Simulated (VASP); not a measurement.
# YAlNi with SCAN: from relaxation to properties, part 5 of 6

Aim: relax YAlNi with SCAN, compute its properties on that cell and hold them against experiment. The start is a computed cell from the Materials Project.

VASP 6.6.1; SCAN, spin-polarised from a ferromagnetic start; plane waves and PAW (Y_sv, Al, Ni).

Still holding for the runs below: The k-mesh is coarse for a metal.

So far. Step 5 (Density of states (SCAN)): The finer mesh and the other smearing move the Fermi level by -0.04 eV from the 4×4×6 run, a small shift, which tests the Fermi level alone. Of the states within 0.3 eV of the Fermi level, the largest shares in the PAW spheres are Ni d 21 %, Y d 19 % and Ni p 10 %. The rest lies in smaller channels or between the spheres. Step 6 (Volume scan with SCAN, volume scale 0.94): The pressure here is 7.37 GPa.

### Step 7. Volume scan with SCAN, volume scale 0.96

INCAR reads:

```
SYSTEM = YAlNi
PREC = Accurate
ENCUT = 400
EDIFF = 1E-06
NELM = 100
ISMEAR = 1
SIGMA = 0.2
LREAL = .FALSE.
ALGO = Normal
METAGGA = SCAN
LASPH = .TRUE.
NBANDS = 51
ISPIN = 2
MAGMOM = 0 0 0 0 0 0 1 1 1
LMAXMIX = 4
LORBIT = 11
LWAVE = .FALSE.
LCHARG = .FALSE.
KPAR = 8
ISIF = 2
```

POSCAR reads:

```
YAlNi
1.0
    6.8575372017      0.0000000000      0.0000000000
   -3.4287686009      5.9388014241      0.0000000000
    0.0000000000      0.0000000000      3.7832036712
Y Al Ni
3 3 3
Direct
    0.0000000000      0.5827912795      0.0000000000
    0.5827912795      0.0000000000      0.0000000000
    0.4172087205      0.4172087205      0.0000000000
    0.2339160133      0.0000000000      0.5000000000
    0.7660839867      0.7660839867      0.5000000000
    0.0000000000      0.2339160133      0.5000000000
    0.6666666700      0.3333333300      0.5000000000
    0.0000000000      0.0000000000      0.0000000000
    0.3333333300      0.6666666700      0.5000000000
```

KPOINTS reads:

```
Automatic mesh
0
Gamma
4 4 6
0 0 0
```

Potentials, in the order of the species: Y_sv, Al and Ni (PBE family, release 64).

On the command line:

```console
$ mpirun -np 8 vasp_std
```

Log:

```text
[... set-up lines as in an earlier step ...]
 entering main loop
       N       E                     dE             d eps       ncg     rms          rms(c)
DAV:   1     0.387483402816E+03    0.38748E+03   -0.26548E+04  3272   0.125E+03
DAV:   2    -0.125055212881E+03   -0.51254E+03   -0.49094E+03  3310   0.354E+02
DAV:   3    -0.173090006062E+03   -0.48035E+02   -0.45645E+02  4525   0.105E+02
DAV:   4    -0.180086270941E+03   -0.69963E+01   -0.68349E+01  5864   0.276E+01
DAV:   5    -0.180261228177E+03   -0.17496E+00   -0.17479E+00  4312   0.489E+00    0.762E+01
DAV:   6    -0.184153854424E+03   -0.38926E+01   -0.17163E+02  4202   0.136E+02    0.501E+01
DAV:   7    -0.161127940733E+03    0.23026E+02   -0.98398E+01  4439   0.922E+01    0.342E+01
DAV:   8    -0.162433344770E+03   -0.13054E+01   -0.13155E+01  4941   0.340E+01    0.242E+01
DAV:   9    -0.161282863965E+03    0.11505E+01   -0.71624E+00  4800   0.372E+01    0.158E+01
DAV:  10    -0.160758855969E+03    0.52401E+00   -0.33483E+00  4511   0.158E+01    0.771E+00
DAV:  11    -0.160774308010E+03   -0.15452E-01   -0.41991E-01  4478   0.556E+00    0.542E+00
DAV:  12    -0.160794355327E+03   -0.20047E-01   -0.24416E-01  4445   0.470E+00    0.276E+00
DAV:  13    -0.160776091897E+03    0.18263E-01   -0.41834E-02  4650   0.177E+00    0.963E-01
DAV:  14    -0.160773373648E+03    0.27182E-02   -0.10708E-02  4840   0.789E-01    0.255E-01
DAV:  15    -0.160774176833E+03   -0.80318E-03   -0.24913E-03  3556   0.322E-01    0.224E-01
DAV:  16    -0.160774031709E+03    0.14512E-03   -0.78327E-04  4389   0.256E-01    0.962E-02
DAV:  17    -0.160774097963E+03   -0.66255E-04   -0.22302E-04  4303   0.909E-02    0.537E-02
DAV:  18    -0.160774179713E+03   -0.81749E-04   -0.86602E-05  3778   0.630E-02    0.212E-02
DAV:  19    -0.160774239795E+03   -0.60083E-04   -0.42471E-05  3473   0.364E-02    0.147E-02
DAV:  20    -0.160774251571E+03   -0.11775E-04   -0.91527E-06  3500   0.158E-02    0.101E-02
DAV:  21    -0.160774250470E+03    0.11013E-05   -0.34654E-06  3250   0.102E-02    0.647E-03
DAV:  22    -0.160774238378E+03    0.12091E-04   -0.30935E-06  3262   0.114E-02    0.263E-03
DAV:  23    -0.160774234281E+03    0.40970E-05   -0.87267E-07  2143   0.537E-03    0.179E-03
DAV:  24    -0.160774231927E+03    0.23545E-05   -0.41674E-07  1872   0.417E-03    0.994E-04
DAV:  25    -0.160774230081E+03    0.18458E-05   -0.41064E-07  1863   0.364E-03    0.574E-04
DAV:  26    -0.160774229931E+03    0.15004E-06   -0.21760E-07  1848   0.285E-03
   1 F= -.16077423E+03 E0= -.16076733E+03  d E =-.206995E-01  mag=     0.0097
```

The job ended after 2.6 min (8 MPI ranks of AMD EPYC 9R45, shared host; peak memory 3.1 GiB; 18 min of CPU time).

From OUTCAR (step 7):

```text
   ENCUT  =  400.0 eV  29.40 Ry    5.42 a.u.  11.18 11.18  6.17*2*pi/ulx,y,z

   NELECT =      72.0000    total number of electrons

 E-fermi :   6.4566

 spin component 1
 k-point     1 :       0.0000    0.0000    0.0000
  band No.  band energies     occupation
    ...
     30       4.5710      1.00000
     31       4.9136      1.00000
     32       4.9137      1.00000
     33       4.9899      1.00000
     34       4.9900      1.00000
     35       7.3553     -0.00000
     36       7.4039     -0.00000
     37       7.6368     -0.00000
     38       7.6368     -0.00000
     39       7.6767     -0.00000
    ...

 k-point     2 :       0.2500    0.0000    0.0000
  band No.  band energies     occupation
    ...
     30       4.6161      1.00000
     31       4.6811      1.00000
     32       4.7831      1.00000
     33       5.4859      1.00000
     34       5.7081      1.00000
     35       6.7716     -0.02421
     36       7.0392     -0.00015
     37       7.3688     -0.00000
     38       7.4574     -0.00000
     39       7.7449     -0.00000
    ...

  Total        4.5226133      4.5226133      4.5326619     -0.0000000     -0.0000000      0.0000000
  in kB       47.0298229     47.0298229     47.1343156     -0.0000000     -0.0000000      0.0000000
  external PRESSURE =      47.0646538 kB  Pullay stress =       0.0000000 kB

 POSITION                                       TOTAL-FORCE (eV/Angst)
 -----------------------------------------------------------------------------------
     -1.99826      3.46108      0.00000         0.017238     -0.029858      0.000000
      3.99651      0.00000      0.00000        -0.034477     -0.000000      0.000000
      1.43051      2.47772      0.00000         0.017238      0.029858      0.000000
      1.60409      0.00000      1.89160         0.063684     -0.000000      0.000000
      2.62672      4.54962      1.89160        -0.031842     -0.055152     -0.000000
     -0.80204      1.38918      1.89160        -0.031842      0.055152      0.000000
      3.42877      1.97960      1.89160         0.000000     -0.000000      0.000000
      0.00000      0.00000      0.00000         0.000000      0.000000      0.000000
     -0.00000      3.95920      1.89160         0.000000      0.000000      0.000000
 -----------------------------------------------------------------------------------
    total drift:                               -0.000032     -0.000056      0.000007

  FREE ENERGIE OF THE ION-ELECTRON SYSTEM (eV)
  ---------------------------------------------------
  free  energy   TOTEN  =      -160.7742299309 eV

  energy  without entropy=     -160.7535303862  energy(sigma->0) =     -160.76733008

 magnetization (x)
# of ion       s       p       d       f       tot
--------------------------------------------------
    1        0.000   0.000   0.001   0.000   0.001
    2        0.000   0.000   0.001   0.000   0.001
    3        0.000   0.000   0.001   0.000   0.001
    4        0.000   0.000   0.000   0.000   0.000
    5        0.000   0.000   0.000   0.000   0.000
    6        0.000   0.000   0.000   0.000   0.000
    7       -0.000   0.001   0.000   0.000   0.001
    8        0.000  -0.000   0.002   0.000   0.002
    9       -0.000   0.001   0.000   0.000   0.001
--------------------------------------------------
tot          0.000   0.002   0.004   0.000   0.007

[... 4 parts as in an earlier step ...]

[... 17 further parts left out ...]
```

This step gave:

* electronic steps: 26
* free energy (TOTEN): -160.7742 eV
* energy at zero smearing: -160.7673 eV
* Fermi energy: 6.457 eV
* pressure: 4.706 GPa
* moment of the cell, from the last line of the log: 0.0097 μB

Force by atom:

| atom | x (eV/Å) | y (eV/Å) | z (eV/Å) | size |
| --- | --- | --- | --- | --- |
| Y1 | 0.0172 | -0.0299 | 0.0000 | 0.0345 |
| Y2 | -0.0345 | 0.0000 | 0.0000 | 0.0345 |
| Y3 | 0.0172 | 0.0299 | 0.0000 | 0.0345 |
| Al4 | 0.0637 | 0.0000 | 0.0000 | 0.0637 |
| Al5 | -0.0318 | -0.0552 | 0.0000 | 0.0637 |
| Al6 | -0.0318 | 0.0552 | 0.0000 | 0.0637 |
| Ni7 | 0.0000 | 0.0000 | 0.0000 | 0.0000 |
| Ni8 | 0.0000 | 0.0000 | 0.0000 | 0.0000 |
| Ni9 | 0.0000 | 0.0000 | 0.0000 | 0.0000 |

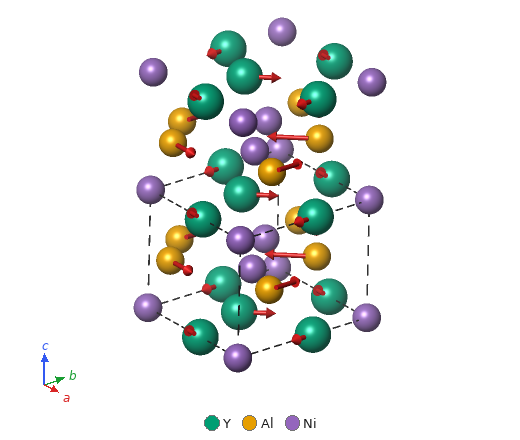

Force as arrows, the longest 0.0637 eV/Å. 1×1×2 cells are drawn. Some periodic images of atoms are drawn too.

The pressure falls from 7.37 to 4.71 GPa.

### Step 8. Volume scan with SCAN, volume scale 0.98

INCAR is that of step 7.

POSCAR: that of step 7 with these lines changed.

```diff
@@ -2,5 +2,5 @@
 1.0
-    6.8575372017      0.0000000000      0.0000000000
-   -3.4287686009      5.9388014241      0.0000000000
-    0.0000000000      0.0000000000      3.7832036712
+    6.9048320562      0.0000000000      0.0000000000
+   -3.4524160281      5.9797599696      0.0000000000
+    0.0000000000      0.0000000000      3.8092955555
 Y Al Ni
```

KPOINTS is that of step 7.

On the command line:

```console
$ mpirun -np 8 vasp_std
```

Log:

```text
[... set-up lines as in an earlier step ...]
 entering main loop
       N       E                     dE             d eps       ncg     rms          rms(c)
DAV:   1     0.385451518823E+03    0.38545E+03   -0.26476E+04  3264   0.124E+03
DAV:   2    -0.124968455673E+03   -0.51042E+03   -0.48891E+03  3312   0.353E+02
DAV:   3    -0.173045242555E+03   -0.48077E+02   -0.45641E+02  4542   0.104E+02
DAV:   4    -0.180068622864E+03   -0.70234E+01   -0.68753E+01  5776   0.278E+01
[...]
DAV:  23    -0.160845153770E+03    0.53366E-05   -0.10448E-06  2164   0.612E-03    0.262E-03
DAV:  24    -0.160845149963E+03    0.38071E-05   -0.88031E-07  1962   0.548E-03    0.150E-03
DAV:  25    -0.160845149498E+03    0.46470E-06   -0.31204E-07  1842   0.378E-03
   1 F= -.16084515E+03 E0= -.16083887E+03  d E =-.188318E-01  mag=     0.0004
```

Wall time 2.5 min (8 MPI ranks); peak memory 3.2 GiB; 17 min of CPU time.

OUTCAR, selected parts (step 8):

```text
  Total        2.2463789      2.2463789      2.2286833     -0.0000000     -0.0000000      0.0000000
  in kB       22.8829521     22.8829521     22.7026941     -0.0000000     -0.0000000      0.0000000
  external PRESSURE =      22.8228661 kB  Pullay stress =       0.0000000 kB

 POSITION                                       TOTAL-FORCE (eV/Angst)
 -----------------------------------------------------------------------------------
     -2.01204      3.48495      0.00000         0.007126     -0.012342     -0.000000
      4.02408      0.00000      0.00000        -0.014252      0.000000     -0.000000
      1.44038      2.49481      0.00000         0.007126      0.012342     -0.000000
      1.61515      0.00000      1.90465         0.026439      0.000000     -0.000000
      2.64484      4.58100      1.90465        -0.013219     -0.022896      0.000000
     -0.80758      1.39876      1.90465        -0.013219      0.022896     -0.000000
      3.45242      1.99325      1.90465         0.000000      0.000000     -0.000000
      0.00000      0.00000      0.00000         0.000000     -0.000000     -0.000000
     -0.00000      3.98651      1.90465         0.000000     -0.000000     -0.000000
 -----------------------------------------------------------------------------------
    total drift:                               -0.000022     -0.000038      0.000006

  FREE ENERGIE OF THE ION-ELECTRON SYSTEM (eV)
  ---------------------------------------------------
  free  energy   TOTEN  =      -160.8451494979 eV

  energy  without entropy=     -160.8263177425  energy(sigma->0) =     -160.83887225

 magnetization (x)
# of ion       s       p       d       f       tot
--------------------------------------------------
    1        0.000   0.000   0.000   0.000   0.000
    2        0.000   0.000   0.000   0.000   0.000
    3        0.000   0.000   0.000   0.000   0.000
    4        0.000   0.000   0.000   0.000   0.000
    5        0.000   0.000   0.000   0.000   0.000
    6        0.000   0.000   0.000   0.000   0.000
    7       -0.000   0.000   0.000   0.000   0.000
    8        0.000  -0.000   0.000   0.000   0.000
    9       -0.000   0.000   0.000   0.000   0.000
--------------------------------------------------
tot          0.000   0.000   0.000   0.000   0.000

[... 1 part as in an earlier step ...]

[... 2 further parts left out ...]
[key lines of the parts left out:]
E-fermi :   6.2801
```

The pressure falls from 4.71 to 2.28 GPa.

The run ends at a pressure of 2.28 GPa, with forces up to 0.026 eV/Å.

### Step 9. Volume scan with SCAN, volume scale 1

INCAR is that of step 8.

POSCAR: that of step 8 with these lines changed.

```diff
@@ -2,5 +2,5 @@
 1.0
-    6.9048320562      0.0000000000      0.0000000000
-   -3.4524160281      5.9797599696      0.0000000000
-    0.0000000000      0.0000000000      3.8092955555
+    6.9514877421      0.0000000000      0.0000000000
+   -3.4757438711      6.0201649788      0.0000000000
+    0.0000000000      0.0000000000      3.8350348198
 Y Al Ni
```

KPOINTS is that of step 8.

On the command line:

```console
$ mpirun -np 8 vasp_std
```

Log:

```text
[... set-up lines as in an earlier step ...]
 entering main loop
       N       E                     dE             d eps       ncg     rms          rms(c)
DAV:   1     0.383807290151E+03    0.38381E+03   -0.26534E+04  3264   0.123E+03
DAV:   2    -0.125662172015E+03   -0.50947E+03   -0.48876E+03  3308   0.351E+02
DAV:   3    -0.173054349250E+03   -0.47392E+02   -0.45019E+02  4513   0.103E+02
DAV:   4    -0.180034579684E+03   -0.69802E+01   -0.68199E+01  5872   0.274E+01
[...]
DAV:  23    -0.160869695572E+03    0.84210E-05   -0.19173E-06  2883   0.943E-03    0.355E-03
DAV:  24    -0.160869691568E+03    0.40043E-05   -0.11154E-06  2097   0.573E-03    0.111E-03
DAV:  25    -0.160869691663E+03   -0.94816E-07   -0.36766E-07  1863   0.334E-03
   1 F= -.16086969E+03 E0= -.16086397E+03  d E =-.171707E-01  mag=    -0.0050
```

Run time: 2.4 min. Hardware: 8 MPI ranks; peak memory 3.2 GiB.

OUTCAR, selected parts (step 9):

```text
  Total        0.0009768      0.0009768     -0.0461813     -0.0000000     -0.0000000     -0.0000000
  in kB        0.0097509      0.0097509     -0.4610220     -0.0000000     -0.0000000     -0.0000000
  external PRESSURE =      -0.1471734 kB  Pullay stress =       0.0000000 kB

 POSITION                                       TOTAL-FORCE (eV/Angst)
 -----------------------------------------------------------------------------------
     -2.02563      3.50850      0.00000        -0.004803      0.008319     -0.000000
      4.05127      0.00000      0.00000         0.009606      0.000000     -0.000000
      1.45011      2.51167      0.00000        -0.004803     -0.008319     -0.000000
      1.62606      0.00000      1.91752        -0.007410      0.000000      0.000000
      2.66271      4.61195      1.91752         0.003705      0.006417      0.000000
     -0.81303      1.40821      1.91752         0.003705     -0.006417     -0.000000
      3.47574      2.00672      1.91752         0.000000      0.000000     -0.000000
      0.00000      0.00000      0.00000         0.000000      0.000000     -0.000000
     -0.00000      4.01344      1.91752         0.000000      0.000000     -0.000000
 -----------------------------------------------------------------------------------
    total drift:                               -0.000103     -0.000179      0.000006

  FREE ENERGIE OF THE ION-ELECTRON SYSTEM (eV)
  ---------------------------------------------------
  free  energy   TOTEN  =      -160.8696916627 eV

  energy  without entropy=     -160.8525209842  energy(sigma->0) =     -160.86396810

 magnetization (x)
# of ion       s       p       d       f       tot
--------------------------------------------------
    1       -0.000  -0.000  -0.000  -0.000  -0.000
    2       -0.000  -0.000  -0.000  -0.000  -0.000
    3       -0.000  -0.000  -0.000  -0.000  -0.000
    4       -0.000  -0.000   0.000   0.000  -0.000
    5       -0.000  -0.000   0.000   0.000  -0.000
    6       -0.000  -0.000   0.000   0.000  -0.000
    7        0.000  -0.000  -0.000   0.000  -0.000
    8       -0.000   0.000  -0.001   0.000  -0.001
    9        0.000  -0.000  -0.000   0.000  -0.000
--------------------------------------------------
tot         -0.000  -0.001  -0.002  -0.000  -0.003

[... 2 parts as in an earlier step ...]

[... 1 further part left out ...]
[key lines of the parts left out:]
E-fermi :   6.1106
```

The pressure falls from 2.28 to -0.01 GPa.

The run ends at a pressure of -0.01 GPa, with forces up to 0.0096 eV/Å.

### Step 10. Volume scan with SCAN, volume scale 1.02

INCAR is that of step 9.

POSCAR: that of step 9 with these lines changed.

```diff
@@ -2,5 +2,5 @@
 1.0
-    6.9514877421      0.0000000000      0.0000000000
-   -3.4757438711      6.0201649788      0.0000000000
-    0.0000000000      0.0000000000      3.8350348198
+    6.9975254264      0.0000000000      0.0000000000
+   -3.4987627133      6.0600347830      0.0000000000
+    0.0000000000      0.0000000000      3.8604331416
 Y Al Ni
```

KPOINTS is that of step 9.

On the command line:

```console
$ mpirun -np 8 vasp_std
```

Log:

```text
[... set-up lines as in an earlier step ...]
 entering main loop
       N       E                     dE             d eps       ncg     rms          rms(c)
DAV:   1     0.376572391399E+03    0.37657E+03   -0.26480E+04  3264   0.123E+03
DAV:   2    -0.126193297118E+03   -0.50277E+03   -0.48229E+03  3308   0.348E+02
DAV:   3    -0.172933415339E+03   -0.46740E+02   -0.44345E+02  4532   0.102E+02
DAV:   4    -0.179954398648E+03   -0.70210E+01   -0.68604E+01  5904   0.274E+01
[...]
DAV:  22    -0.160851964670E+03   -0.30734E-05   -0.98393E-06  3631   0.219E-02    0.326E-03
DAV:  23    -0.160851963152E+03    0.15174E-05   -0.29235E-06  3239   0.928E-03    0.263E-03
DAV:  24    -0.160851962789E+03    0.36349E-06   -0.21166E-06  2973   0.752E-03
   1 F= -.16085196E+03 E0= -.16084669E+03  d E =-.158103E-01  mag=    -0.0087
```

It took 2 min on 8 MPI ranks; peak memory 3.2 GiB; 15 min of CPU time.

From OUTCAR (step 10):

```text
  Total       -2.0471781     -2.0471781     -2.1991517      0.0000000      0.0000000      0.0000000
  in kB      -20.0359789    -20.0359789    -21.5233634      0.0000000      0.0000000      0.0000000
  external PRESSURE =     -20.5317737 kB  Pullay stress =       0.0000000 kB

 POSITION                                       TOTAL-FORCE (eV/Angst)
 -----------------------------------------------------------------------------------
     -2.03905      3.53174      0.00000        -0.017202      0.029795     -0.000000
      4.07810      0.00000      0.00000         0.034405      0.000000     -0.000000
      1.45971      2.52830      0.00000        -0.017202     -0.029795     -0.000000
      1.63683      0.00000      1.93022        -0.038815      0.000000      0.000000
      2.68035      4.64250      1.93022         0.019407      0.033615      0.000000
     -0.81842      1.41754      1.93022         0.019407     -0.033615     -0.000000
      3.49876      2.02001      1.93022        -0.000000      0.000000     -0.000000
      0.00000      0.00000      0.00000        -0.000000      0.000000     -0.000000
     -0.00000      4.04002      1.93022        -0.000000      0.000000     -0.000000
 -----------------------------------------------------------------------------------
    total drift:                               -0.000287     -0.000497      0.000005

  FREE ENERGIE OF THE ION-ELECTRON SYSTEM (eV)
  ---------------------------------------------------
  free  energy   TOTEN  =      -160.8519627889 eV

  energy  without entropy=     -160.8361525202  energy(sigma->0) =     -160.84669270

 magnetization (x)
# of ion       s       p       d       f       tot
--------------------------------------------------
    1       -0.000  -0.000  -0.000  -0.000  -0.001
    2       -0.000  -0.000  -0.000  -0.000  -0.001
    3       -0.000  -0.000  -0.000  -0.000  -0.001
    4       -0.000  -0.000   0.000   0.000  -0.000
    5       -0.000  -0.000   0.000   0.000  -0.000
    6       -0.000  -0.000   0.000   0.000  -0.000
    7        0.000  -0.000  -0.000   0.000  -0.000
    8       -0.000   0.000  -0.002   0.000  -0.002
    9        0.000  -0.000  -0.000   0.000  -0.000
--------------------------------------------------
tot         -0.000  -0.002  -0.004  -0.000  -0.006

[... 1 part as in an earlier step ...]

[... 2 further parts left out ...]
[key lines of the parts left out:]
E-fermi :   5.9470
```

The pressure falls from -0.01 to -2.05 GPa.

The run ends at a pressure of -2.05 GPa, with forces up to 0.039 eV/Å.

(Part 5 of 6 ends here.)

[Lines on the potential files, build, host, timing and source positions are cut from VASP's logs without a mark.]

[Logs are printed without paths, hosts, clocks, repeated set-up lines and the standing remarks that a program may print on its own settings, such as how far it seeks lower states.]

[Hosts, paths, dates, database ids (printed as entryN), source tags and the programs' standing remarks are cut or masked in the printed files.]

[A measured line is paired with the nearest computed mode of its activity, which favours agreement.]

[In band tables of VASP the shares of atoms and orbitals are scaled to a sum of 1 inside the atoms' spheres.]
